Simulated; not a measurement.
# Na vacancy in Cs₂NaAlF₆: how the atoms around it move

A Na vacancy in Cs₂NaAlF₆, a crystal with space group Fm3̄m: neutral, in a supercell of 39 atoms whose total spin moment was set to 1 μB. The atoms were relaxed with PBEsol.

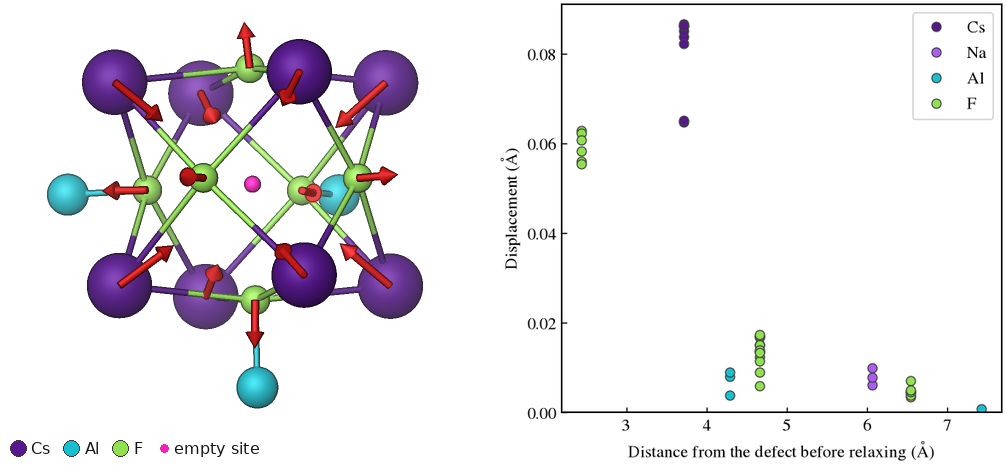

Left: the surroundings of the defect before relaxing, with arrows 17 times as long as the displacements. Right: how far each atom moves.

The nearest neighbours of the empty site are six F. Their distance from it grows from 2.44 to 2.50 Å on average. The largest displacement is 0.09 Å; beyond 4.3 Å, half the shortest distance between a defect and its periodic image, no atom moves by more than 0.02 Å.

Run time: 2.5 min on 4 threads of Arm Neoverse V1, shared host (relaxation of atoms, PBEsol, spin-polarised, Cs8Na3Al4F24, 39 atoms, k-mesh 1×1×1, cutoff 420 eV).
